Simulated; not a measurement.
# Li2MnO2: what the fields show

```
CELL_PARAMETERS angstrom
3.19057 0.00000 0.00000
-1.59528 2.76311 0.00000
0.00000 0.00000 5.26316
ATOMIC_POSITIONS crystal
Li 0.66667 0.33333 0.37147
Li 0.33333 0.66667 0.62853
Mn 0.00000 0.00000 0.00000
O 0.33333 0.66667 0.24856
O 0.66667 0.33333 0.75144
```

Space group P-3m1; Hubbard U of 3.9 eV on Mn d only; spin-polarised.

Computed with DFT r2SCAN+U, scalar-relativistic, plane waves, PAW.

The density is the valence pseudo-density of a PAW calculation; it isn't the true density close to the nuclei.

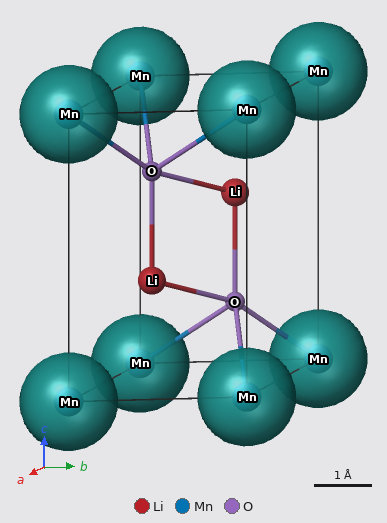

Figure 1. Isosurface of the spin density (up minus down) at +0.3 e/Å³ (teal), seen slightly off an axis. Sticks mark near contacts.

**Describe the spin distribution.**

The spin density sits on Mn: +4.3 μB in one cell of 5 atoms, with smaller moments on other sites: O (up to +0.08 μB): parallel moments, as they must be, since the calculation's own cell holds one magnetic site. The cell of the calculation (5 atoms) carries 5.0 μB of net spin moment.

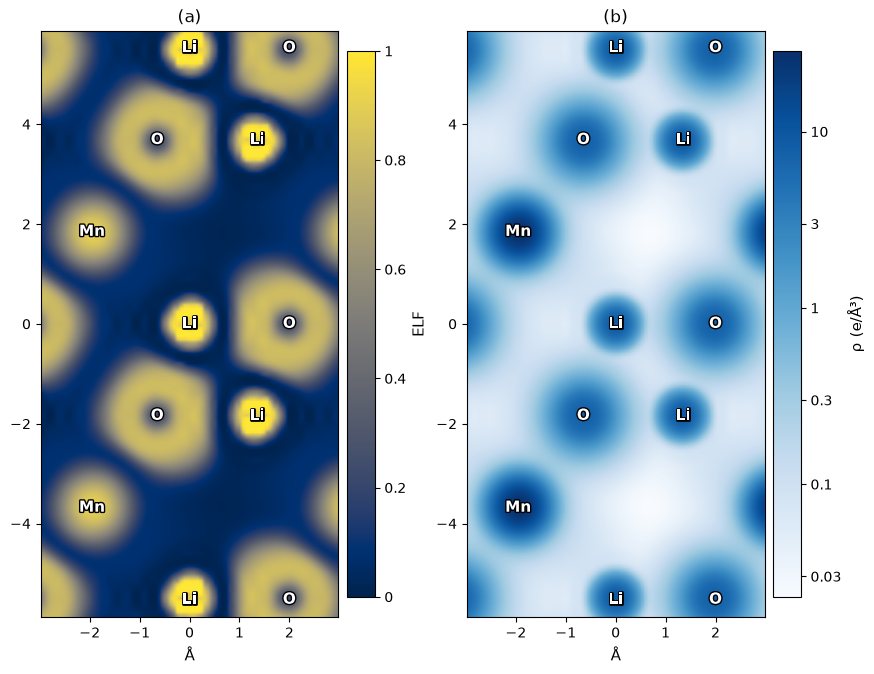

Figure 2. (a) ELF; (b) valence electron density on the (110) plane of the conventional cell.

**What do the fields say about this system?**

The plane passes through Li, Mn and O nuclei.
Li–O (1.95 Å): ρ at the midpoint is about 0.39 e/Å³; the ELF peaks at about 0.85 in the valence shell of O, 0.6 Å from its nucleus, and falls to about 0 next to Li (a closed-shell, largely ionic contact).
Mn–O (2.26 Å): ρ at the midpoint is about 0.34 e/Å³; the ELF peaks at about 0.80 in the valence shell of O, 0.6 Å from its nucleus, and is about 0.15 at the midpoint: no shared electron pair shows on this line.
Li–O (2.00 Å): ρ at the midpoint is about 0.36 e/Å³; the ELF peaks at about 0.85 in the valence shell of O, 0.7 Å from its nucleus, and falls to about 0 next to Li (a closed-shell, largely ionic contact).
Between the atoms the lowest density in this plane is 0.02 e/Å³.
The features right at Li and Mn lie inside the PAW spheres, where the map follows smoothed inner orbitals and isn't to be read closely.

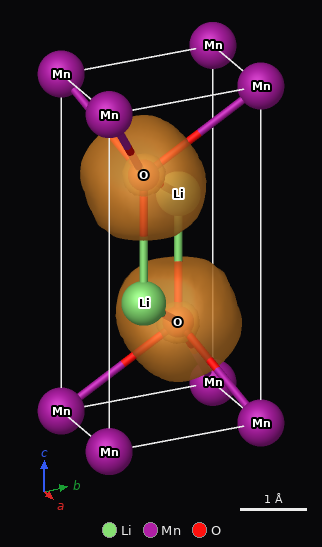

Figure 3. Isosurface of the ELF at 0.65 (orange), seen slightly off an axis. Only the valence region is drawn (cores and ρ < 0.01 e/Å³ removed). Sticks mark near contacts.

**Describe the localisation domains.**

The surface consists of two regions wrapped around O (the valence shell of each), counted in one cell of 5 atoms. Regions shared between cells count once.

**Metal or insulator at this level of theory?**

It is gapped, with a Kohn–Sham gap of 3.2 eV on the k-point mesh (the band edges may lie off the mesh, which would make the gap smaller).

The r2SCAN+U cell relaxation behind this (5 atoms in its input) needed 1.9 min of wall time on one thread of Arm Neoverse V1, with a peak memory of 0.63 GiB. Launch command: `dft run input.yaml --threads 1 --pin off --max-ram 2560MiB --backend cpu --events-out ev --progress --plain --runs-dir out`. The host was shared, and the program was a development build.
